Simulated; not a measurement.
# The band structure of BaO

BaO (space group P6₃/mmc, No. 194), with a = 4.448 Å and c = 5.460 Å. These bands were taken from an LDA calculation by the program (a plane-wave cutoff of 420 eV and 9 × 9 × 6 k-points). Dots are the computed points. Zero is the top of the valence band.

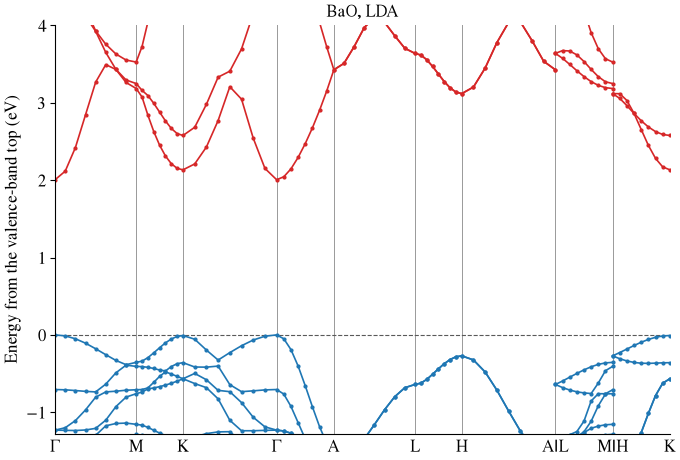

Both band edges lie at Γ on this path. The gap is 2.01 eV and direct on this path, to within 0.01 eV. Another maximum, at K, lies only 8 meV lower. Gaps from LDA tend to fall short of measured ones, often by a third or more. Spin–orbit coupling isn't included. BaO normally takes another structure (Fm3̄m).

| point | highest filled (eV) | lowest empty (eV) | difference (eV) |
| --- | --- | --- | --- |
| Γ | 0.00 | 2.01 | 2.01 |
| M | −0.36 | 3.18 | 3.54 |
| K | −0.01 | 2.13 | 2.14 |
| A | −1.56 | 3.43 | 4.98 |
| L | −0.64 | 3.64 | 4.28 |
| H | −0.27 | 3.12 | 3.39 |

Some of these levels lie outside the frame of the plot.

Run times and hardware (LDA, BaO, 4 atoms, k-mesh 9×9×6, cutoff 420 eV), all on 2 threads of Arm Neoverse V2, shared host:

| run | dense mesh | wall time |
| --- | --- | --- |
| cell relaxation | – | 9.6 s |
| SCF, dense-mesh levels and bands, from a saved state | 18×18×12 | 13 s |
